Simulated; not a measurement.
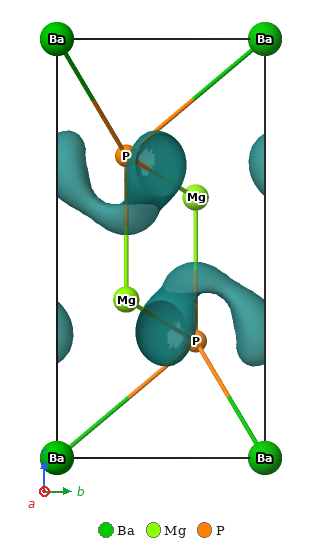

The picture shows: BaMg₂P₂. Density of the crystal less the densities of its Mg sublattice and of the rest (Ba and P), each computed alone with the atoms in place (the rest with spin, the Mg sublattice without): teal surfaces at +0.04, none at −0.04 e/Å³, in the conventional cell seen along the a axis (the regions close to the nuclei are left out). Cores are masked to 1.0 Å (Ba), 0.9 Å (Mg) and 0.8 Å (P).

Space group P-3m1. The cell comes from a database of computed structures, not from a measurement.

These are results of an electronic-structure code, DFT PBEsol, scalar-relativistic, plane waves, PAW, not measurements.

Core electrons are frozen (PAW), so the fields are smoothed inside the atomic spheres.

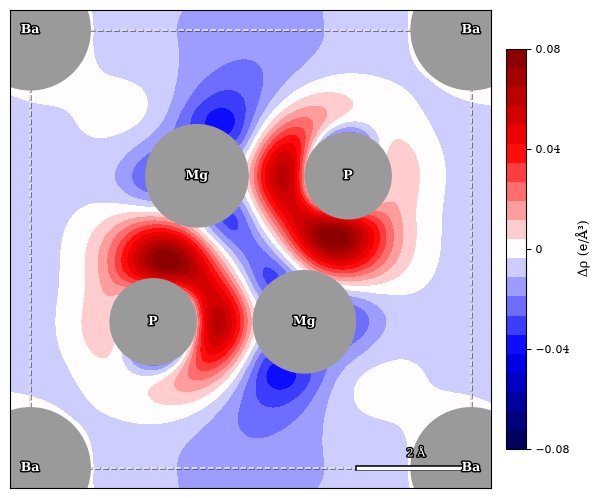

Second picture: a map on the (110) plane of the conventional cell, with grey discs over the atomic cores.

Which way does charge flow, and where does it go?

Over the whole cell, outside the masked cores, the largest gain, 0.08 e/Å³, lies 1.1 Å from a phosphorus nucleus and 1.5 Å from a magnesium one, and the largest loss, 0.04 e/Å³, lies 1.0 Å from a magnesium nucleus.
About 0.4 e is rearranged for each Mg atom.
By Bader's partition Mg carries +1.53 e, so it gives electrons to the rest.

What is E(crystal) − E(Mg sublattice) − E(rest) for each Mg atom?

E(crystal) − E(Mg sublattice) − E(rest) is −5.0 eV for each Mg atom (negative: bound). The references are the frozen sublattices, not the elements, so this isn't a formation energy. A moment in a sublattice run without spin would make it less negative.

Time and hardware: 3 timed runs behind this (inputs of 2 to 5 atoms) took 4.8 to 15 s of wall time each, on 2 threads of Intel Xeon 6975P-C (Granite Rapids). Launch command: `dft run input.yaml --threads 2 --pin off --max-ram 4096MiB --backend cpu --events-out ev --progress --plain --runs-dir out`. The hosts were shared, so the times are rough. The program was a development build.
